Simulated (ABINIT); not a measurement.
# KI (Pm-3m): G0W0 in ABINIT against the plane-wave cutoff

How does the gap of KI (Pm-3m) converge in the plane-wave cutoff?

Calculated with ABINIT 10.8.3; LDA and many-body steps on it, plane waves.

## (1) Starting point

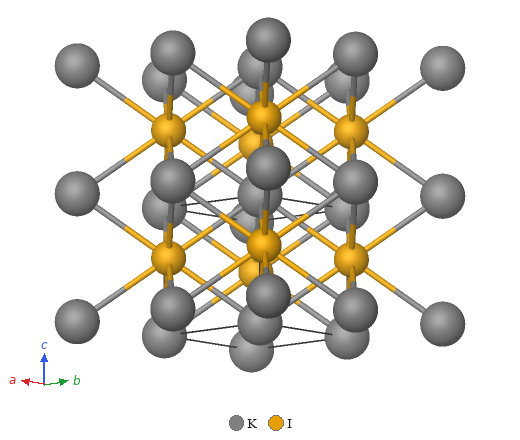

Start, viewed from a free direction; potassium grey, iodine orange. 2×2×2 cells are drawn. Some periodic images of atoms are drawn too.

The cell and positions are those that the Materials Project relaxed with its own functionals (PBE, PBE+U or r2SCAN), kept fixed. This is not the form that KI usually takes at ambient conditions. Spin-orbit coupling is left out unless a step names it.

## (2) Empty states on the mesh, 2×2×2 mesh, 144 bands

This step: ABINIT 10.8.3; DFT, LDA, plane waves, norm-conserving pseudopotentials.

The sums over transitions need many empty states on a uniform mesh; this step solves for them.

run.abi reads:

```
acell 3*1.0 Angstrom
rprim 
  4.291196660000 0.000000000000 0.000000000000
  0.000000000000 4.291196660000 0.000000000000
  0.000000000000 0.000000000000 4.291196660000
ntypat 2
znucl 19 53
natom 2
typat 1 2
xred 
  0.000000000000 0.000000000000 0.000000000000
  0.500000000000 0.500000000000 0.500000000000
pp_dirpath "pseudos"
pseudos "K.upf, I.upf"
ecut 32
ngkpt 2 2 2
nshiftk 1
shiftk 0 0 0
kptopt 1
chksymbreak 0
irdden 1
istwfk *1
nband 144
prtvol 0
optdriver 6
gwr_task "HDIAGO"
paral_kgb 0
occopt 1
indata_prefix "in"
outdata_prefix "out"
tmpdata_prefix "tmp"
```

On the command line:

```
> OMP_NUM_THREADS=1 mpirun -n 4 abinit run.abi > log
```

Numbers of over 12 decimals in the logs are rounded to 6 here.

Output:

```text
.Version 10.8.3 of ABINIT. v10.8.2 released Aug 2026.

 Symmetries : space group Pm -3 m (#221); Bravais cP (primitive cubic)
[... echo of the input left out ...]
== DATASET  1 ==================================================================
-   mpi_nproc: 4, omp_nthreads: 1 (-1 if OMP is not activated)

--- !DatasetInfo
iteration_state: {dtset: 1, }
dimensions: {natom: 2, nkpt: 4, mband: 144, nsppol: 1, nspinor: 1, nspden: 1, mpw: 4636, }
cutoff_energies: {ecut:  32.0, pawecutdg:  -1.0, }
[...]
Indirect band gap semiconductor
 Fundamental gap:     2.984 (eV)
   VBM:     1.313 (eV) at k: [ 5.0000E-01,  5.0000E-01,  0.0000E+00]
   CBM:     4.297 (eV) at k: [ 0.0000E+00,  0.0000E+00,  0.0000E+00]
 Direct gap:         3.352 (eV) at k: [ 0.0000E+00,  0.0000E+00,  0.0000E+00]

== END DATASET(S) ==============================================================
================================================================================

 -outvars: echo values of variables after computation  --------
           etotal      0.0000000000E+00
            nband         144
             nkpt           4
          spgroup         221
 [... the other variables as echoed above ...]

 Calculation completed.
```

Run time: 69 s. Hardware: 4 MPI ranks of Arm Neoverse V1, shared host; peak memory 4.8 GiB.

Numbers from this step:

```
gap                                                           : 2.984 eV
k of the valence top                                          : 0.5, 0.5, 0
k of the conduction bottom                                    : 0, 0, 0
least direct gap                                              : 3.352 eV
k points computed                                             : 4
lowest point of the top converged band, above the valence top : 69.7366 eV
```

On this mesh the gap is 2.984 eV.

The density comes from a self-consistent run that is not shown.

## (3) Empty states on the mesh, 2×2×2 mesh, 44 bands

Edit run.abi of step 2 so:

```diff
@@ -14,3 +14,3 @@
 pseudos "K.upf, I.upf"
-ecut 32
+ecut 19
 ngkpt 2 2 2
@@ -20,10 +20,10 @@
 chksymbreak 0
+iscf -2
 irdden 1
 istwfk *1
-nband 144
+nband 44
+nbdbuf 4
+tolwfr 1e-09
+nstep 60
 prtvol 0
-optdriver 6
-gwr_task "HDIAGO"
-paral_kgb 0
-occopt 1
 indata_prefix "in"
```

Output:

```text
.Version 10.8.3 of ABINIT. v10.8.2 released Aug 2026.

 Symmetries : space group Pm -3 m (#221); Bravais cP (primitive cubic)
[... echo of the input left out ...]
== DATASET  1 ==================================================================
-   mpi_nproc: 4, omp_nthreads: 1 (-1 if OMP is not activated)

--- !DatasetInfo
iteration_state: {dtset: 1, }
dimensions: {natom: 2, nkpt: 4, mband: 44, nsppol: 1, nspinor: 1, nspden: 1, mpw: 2176, }
cutoff_energies: {ecut:  19.0, pawecutdg:  -1.0, }
[...]
0.56555    0.69190    0.72806    0.72806    0.75091    0.89209    0.89209    0.89209
   0.99466    0.99466    0.99466    1.02844    1.02844    1.02844    1.05049    1.05049
   1.06299    1.20950    1.20950    1.21186
 prteigrs : prtvol=0 or 1, do not print more k-points.

== END DATASET(S) ==============================================================
================================================================================

 -outvars: echo values of variables after computation  --------
            nband          44
             nkpt           4
          spgroup         221
 [... the other variables as echoed above ...]

 Calculation completed.
```

It took 3.6 s on 4 MPI ranks; peak memory 0.23 GiB.

This step gave:

```
gap                                                           : 3.001 eV
k of the valence top                                          : 0.5, 0.5, 0
k of the conduction bottom                                    : 0, 0, 0
least direct gap                                              : 3.370 eV
k points computed                                             : 4
lowest point of the top converged band, above the valence top : 27.27 eV
```

On this mesh the gap is 3.001 eV.

## (4) Empty states on the mesh, 2×2×2 mesh, 44 bands

Edit run.abi of step 3 so:

```diff
@@ -14,3 +14,3 @@
 pseudos "K.upf, I.upf"
-ecut 19
+ecut 26
 ngkpt 2 2 2
```

Output:

```text
.Version 10.8.3 of ABINIT. v10.8.2 released Aug 2026.

 Symmetries : space group Pm -3 m (#221); Bravais cP (primitive cubic)
[... echo of the input left out ...]
== DATASET  1 ==================================================================
-   mpi_nproc: 4, omp_nthreads: 1 (-1 if OMP is not activated)

--- !DatasetInfo
iteration_state: {dtset: 1, }
dimensions: {natom: 2, nkpt: 4, mband: 44, nsppol: 1, nspinor: 1, nspden: 1, mpw: 3407, }
cutoff_energies: {ecut:  26.0, pawecutdg:  -1.0, }
[...]
0.56127    0.69070    0.71651    0.71651    0.75086    0.89212    0.89212    0.89212
   0.98254    0.98254    0.98254    1.02836    1.02836    1.02836    1.04910    1.04910
   1.06202    1.20943    1.20943    1.21080
 prteigrs : prtvol=0 or 1, do not print more k-points.

== END DATASET(S) ==============================================================
================================================================================

 -outvars: echo values of variables after computation  --------
            nband          44
             nkpt           4
          spgroup         221
 [... the other variables as echoed above ...]

 Calculation completed.
```

Wall time 5.6 s (4 MPI ranks); peak memory 0.25 GiB; 22 s of CPU time.

Numbers from this step:

- gap: 2.985 eV
- k of the valence top: 0.5, 0.5, 0
- k of the conduction bottom: 0, 0, 0
- least direct gap: 3.353 eV
- k points computed: 4
- lowest point of the top converged band, above the valence top: 27.23 eV

On this mesh the gap is 2.985 eV.

## (5) Empty states on the mesh, 2×2×2 mesh, 44 bands

Edit run.abi of step 4 so:

```diff
@@ -14,3 +14,3 @@
 pseudos "K.upf, I.upf"
-ecut 26
+ecut 40
 ngkpt 2 2 2
```

Output:

```text
.Version 10.8.3 of ABINIT. v10.8.2 released Aug 2026.

 Symmetries : space group Pm -3 m (#221); Bravais cP (primitive cubic)
[... echo of the input left out ...]
== DATASET  1 ==================================================================
-   mpi_nproc: 4, omp_nthreads: 1 (-1 if OMP is not activated)

--- !DatasetInfo
iteration_state: {dtset: 1, }
dimensions: {natom: 2, nkpt: 4, mband: 44, nsppol: 1, nspinor: 1, nspden: 1, mpw: 6488, }
cutoff_energies: {ecut:  40.0, pawecutdg:  -1.0, }
[...]
0.56079    0.69059    0.71535    0.71535    0.75086    0.89209    0.89209    0.89209
   0.98087    0.98087    0.98087    1.02836    1.02836    1.02836    1.04890    1.04890
   1.06195    1.20944    1.20944    1.21004
 prteigrs : prtvol=0 or 1, do not print more k-points.

== END DATASET(S) ==============================================================
================================================================================

 -outvars: echo values of variables after computation  --------
            nband          44
             nkpt           4
          spgroup         221
 [... the other variables as echoed above ...]

 Calculation completed.
```

The job ended after 8.3 s (4 MPI ranks; peak memory 0.29 GiB; 33 s of CPU time).

This step gave:

```yaml
gap: 2.984 eV
k_of_the_valence_top: 0.5, 0.5, 0
k_of_the_conduction_bottom: 0, 0, 0
least_direct_gap: 3.352 eV
k_points_computed: 4
lowest_point_of_the_top_converged_band_above_the_valence_top: 27.23 eV
```

On this mesh the gap is 2.984 eV.

## (6) Screening, 2×2×2 mesh, 40 bands, screening to 106.1 eV

The RPA dielectric matrix is built and inverted for each q.

This step: RPA screening on LDA, plane waves, norm-conserving pseudopotentials.

Edit run.abi of step 5 so:

```diff
@@ -14,3 +14,3 @@
 pseudos "K.upf, I.upf"
-ecut 40
+ecut 19
 ngkpt 2 2 2
@@ -20,10 +20,11 @@
 chksymbreak 0
-iscf -2
-irdden 1
 istwfk *1
-nband 44
-nbdbuf 4
-tolwfr 1e-09
-nstep 60
-prtvol 0
+occopt 1
+irdwfk 1
+optdriver 3
+nband 40
+ecuteps 3.9
+inclvkb 2
+awtr 1
+symchi 1
 indata_prefix "in"
```

Output:

```text
.Version 10.8.3 of ABINIT. v10.8.2 released Aug 2026.

 Symmetries : space group Pm -3 m (#221); Bravais cP (primitive cubic)
[... echo of the input left out ...]
== DATASET  1 ==================================================================
-   mpi_nproc: 4, omp_nthreads: 1 (-1 if OMP is not activated)

--- !DatasetInfo
iteration_state: {dtset: 1, }
dimensions: {natom: 2, nkpt: 4, mband: 40, nsppol: 1, nspinor: 1, nspden: 1, mpw: 2176, }
cutoff_energies: {ecut:  19.0, pawecutdg:  -1.0, }
electrons: {nelect:   1.60000000E+01, charge:   0.00000000E+00, occopt:   1.00000000E+00, tsmear:   1.00000000E-02, }

 SCREENING: Calculation of the susceptibility and dielectric matrices

 Based on a program developped by R.W. Godby, V. Olevano, G. Onida, and L. Reining.
 Incorporated in ABINIT by V. Olevano, G.-M. Rignanese, and M. Torrent.
.Using double precision arithmetic ; gwpc =  8

[... cell and pseudopotentials left out ...]
--------------------------------------------------------------------------------

 ==== K-mesh for the wavefunctions ====
 Number of points in the irreducible wedge :     4
[... list of points left out ...]
 Together with 48 symmetry operations and time-reversal symmetry
 yields     8 points in the full Brillouin Zone.

 ==== Q-mesh for the screening function ====
 Number of points in the irreducible wedge :     4
[... list of points left out ...]
 Together with 48 symmetry operations and time-reversal symmetry
 yields     8 points in the full Brillouin Zone.

 setmesh: FFT mesh size selected  =    24x   24x   24
          total number of points  =        13824

 vcoul_init : cutoff-mode = AUXILIARY_FUNCTION
 q-points for optical limit:   1
     1)      0.000010    0.000020    0.000030

- screening: taking advantage of time-reversal symmetry
- Maximum band index for partially occupied states nbvw = 8
- Remaining bands to be divided among processors   nbcw = 32
- Number of bands treated by each node ~8

 Number of electrons calculated from density =   16.0000; Expected =   16.0000
 average of density, n =  0.030005
 r_s =    1.9964
 omega_plasma =   16.7090 [eV]

 calculating chi0 at frequencies [eV] :
  1    0.000000E+00    0.000000E+00
  2    0.000000E+00    1.670897E+01

--------------------------------------------------------------------------------
  q-point number  1        q = ( 0.000000, 0.000000, 0.000000) [r.l.u.]
--------------------------------------------------------------------------------
[... chi0 elements left out ...]
 For q-point:  0.000010 0.000020 0.000030
  dielectric constant =   4.7624
  dielectric constant without local fields =   5.7079

  Average fulfillment of the sum rule on Im[epsilon] for q-point    1 :     56.27  [%]
[... wings left out ...]
  q-point number  2        q = ( 0.500000, 0.000000, 0.000000) [r.l.u.]
--------------------------------------------------------------------------------
[... chi0 elements left out ...]
  Average fulfillment of the sum rule on Im[epsilon] for q-point    2 :     69.97  [%]

 [... 2 further q-points ...]
```

The job ended after 2.8 s (4 MPI ranks; peak memory 0.09 GiB).

Numbers from this step:

- ε∞ with local fields, on this mesh, along the program's q direction: 4.762
- the same without local fields: 5.708
- plasma frequency: 16.71 eV
- plane waves in the screening matrix: 179

Local fields lower ε∞ by 17 %. On a Γ-centred mesh this coarse the value itself is usually too large, while a short band sum pulls it down.

## (7) 19 Ha

This step: G0W0 on LDA, plane waves, norm-conserving pseudopotentials.

Edit run.abi of step 6 so:

```diff
@@ -23,8 +23,17 @@
 irdwfk 1
-optdriver 3
+optdriver 4
 nband 40
+gwcalctyp 0
+ecutsigx 19
+symsigma 1
+nkptgw 2
+kptgw 
+  0.5000000000 0.5000000000 0.0000000000
+  0.0000000000 0.0000000000 0.0000000000
+bdgw 
+  6 10
+  6 11
 ecuteps 3.9
-inclvkb 2
-awtr 1
-symchi 1
+irdscr 1
+ppmodel 1
 indata_prefix "in"
```

Output:

```text
.Version 10.8.3 of ABINIT. v10.8.2 released Aug 2026.

 Symmetries : space group Pm -3 m (#221); Bravais cP (primitive cubic)
[... echo of the input left out ...]
== DATASET  1 ==================================================================
-   mpi_nproc: 4, omp_nthreads: 1 (-1 if OMP is not activated)

--- !DatasetInfo
iteration_state: {dtset: 1, }
dimensions: {natom: 2, nkpt: 4, mband: 40, nsppol: 1, nspinor: 1, nspden: 1, mpw: 2176, }
cutoff_energies: {ecut:  19.0, pawecutdg:  -1.0, }
electrons: {nelect:   1.60000000E+01, charge:   0.00000000E+00, occopt:   1.00000000E+00, tsmear:   1.00000000E-02, }

 SIGMA: Calculation of the GW corrections

 Based on a program developped by R.W. Godby, V. Olevano, G. Onida, and L. Reining.
 Incorporated in ABINIT by V. Olevano, G.-M. Rignanese, and M. Torrent.
.Using double precision arithmetic ; gwpc =  8

[... cell and pseudopotentials left out ...]
--------------------------------------------------------------------------------

 ==== K-mesh for the wavefunctions ====
 Number of points in the irreducible wedge :     4
[... list of points left out ...]
 Together with 48 symmetry operations and time-reversal symmetry
 yields     8 points in the full Brillouin Zone.

 ==== Q-mesh for screening function ====
 Number of points in the irreducible wedge :     4
[... list of points left out ...]
 Together with 48 symmetry operations and time-reversal symmetry
 yields     8 points in the full Brillouin Zone.

 vcoul_init : cutoff-mode = AUXILIARY_FUNCTION
 q-points for optical limit:   1
     1)      0.000010    0.000020    0.000030
 setmesh: FFT mesh size selected  =    32x   32x   32
          total number of points  =        32768

 Number of electrons calculated from density =   16.0000; Expected =   16.0000
 average of density, n =  0.030005
 r_s =    1.9964
 omega_plasma =   16.7090 [eV]

 === KS Band Gaps ===
  >>>> For spin  1
   Minimum direct gap =   3.3700 [eV], located at k-point      :   0.0000  0.0000  0.0000
   Fundamental gap    =   3.0009 [eV], Top of valence bands at :   0.5000  0.5000  0.0000
                                       Bottom of conduction at :   0.0000  0.0000  0.0000
 SIGMA fundamental parameters:
 PLASMON POLE MODEL  1
 number of plane-waves for SigmaX                 2103
 number of plane-waves for SigmaC and W            179
 number of plane-waves for wavefunctions          2103
 number of bands                                    40
 number of independent spin polarizations            1
 number of spinorial components                      1
 number of k-points in IBZ                           4
 number of q-points in IBZ                           4
 number of symmetry operations                      48
 number of k-points in BZ                            8
 number of q-points in BZ                            8
 number of frequencies for dSigma/dE                 9
 frequency step for dSigma/dE [eV]                0.25
 number of omega for Sigma on real axis              0
 max omega for Sigma on real axis  [eV]           0.00
 zcut for avoiding poles [eV]                     0.10

 EPSILON^-1 parameters (SCR file):
 dimension of the eps^-1 matrix on file            179
 dimension of the eps^-1 matrix used               179
 number of plane-waves for wavefunctions          2103
 number of bands                                    40
 number of q-points in IBZ                           4
 number of frequencies                               2
 number of real frequencies                          1
 number of imag frequencies                          1

 matrix elements of self-energy operator (all in [eV])

 Perturbative Calculation

--- !SelfEnergy_ee
iteration_state: {dtset: 1, }
kpoint     : [   0.500,    0.500,    0.000, ]
spin       : 1
KS_gap     :    3.683
QP_gap     :    5.470
Delta_QP_KS:    1.786
data: !SigmaeeData |
     Band     E0 <VxcDFT>   SigX SigC(E0)      Z dSigC/dE  Sig(E)    E-E0       E
        6  -0.424 -10.323 -13.511   2.183   0.802  -0.247 -11.129  -0.806  -1.230
        7  -0.424 -10.323 -13.511   2.183   0.802  -0.247 -11.129  -0.806  -1.230
        8   1.319 -11.348 -14.380   2.263   0.807  -0.239 -11.968  -0.621   0.698
        9   5.003  -7.379  -3.026  -2.956   0.834  -0.198  -6.213   1.165   6.168
       10   6.851  -8.444  -3.542  -2.981   0.833  -0.201  -6.844   1.601   8.452

--- !SelfEnergy_ee
iteration_state: {dtset: 1, }
kpoint     : [   0.000,    0.000,    0.000, ]
spin       : 1
KS_gap     :    3.370
QP_gap     :    5.232
Delta_QP_KS:    1.862
data: !SigmaeeData |
     Band     E0 <VxcDFT>   SigX SigC(E0)      Z dSigC/dE  Sig(E)    E-E0       E
        6   0.950 -11.104 -14.168   2.232   0.806  -0.241 -11.774  -0.670   0.280
        7   0.950 -11.104 -14.168   2.232   0.806  -0.241 -11.774  -0.670   0.280
        8   0.950 -11.104 -14.168   2.232   0.806  -0.241 -11.774  -0.670   0.280
        9   4.320  -7.542  -3.039  -3.076   0.835  -0.198  -6.350   1.192   5.512
       10   5.914  -7.702  -3.109  -2.955   0.833  -0.200  -6.337   1.365   7.279
       11   5.914  -7.702  -3.109  -2.955   0.833  -0.200  -6.337   1.365   7.279

== END DATASET(S) ==============================================================
================================================================================

 -outvars: echo values of variables after computation  --------
           etotal      0.0000000000E+00
            nband          40
             nkpt           4
          spgroup         221
 [... the other variables as echoed above ...]

 Calculation completed.
```

It took 3.3 s on 4 MPI ranks; peak memory 0.36 GiB.

Numbers from this step:

```yaml
g0w0_gap_on_the_points_computed: 4.814 eV
starting_gap_on_the_mesh: 3.001 eV
k_of_the_valence_top: 0.5, 0.5, 0
k_of_the_conduction_bottom: 0, 0, 0
z_at_the_valence_top: 0.807
z_at_the_conduction_bottom: 0.835
least_direct_g0w0_gap_on_the_computed_points: 5.232 eV
```

(Part 1 of 2 ends here.)

[Paths, hosts, dates, memory and timing lines, banners, echoed tables and standing remarks are left out of the program output.]

[Logs are printed without paths, hosts, clocks, repeated set-up lines and the standing remarks that a program may print on its own settings, such as how far it seeks lower states.]

[Runs of the session that timed out or met a known fault of the program may be left out.]

[Hosts, paths, dates, database ids (printed as entryN), source tags and the programs' standing remarks are cut or masked in the printed files.]

[G0W0 gaps are taken among the corrected bands and points alone; a level outside them can change the order at an edge.]

[Where the unnamed code stands beside ABINIT at settings called matched, ABINIT's density can come from a denser mesh and the files from another edition; pairs whose starting gaps differed by over 0.03 eV were left out, so agreement reads better than it is.]
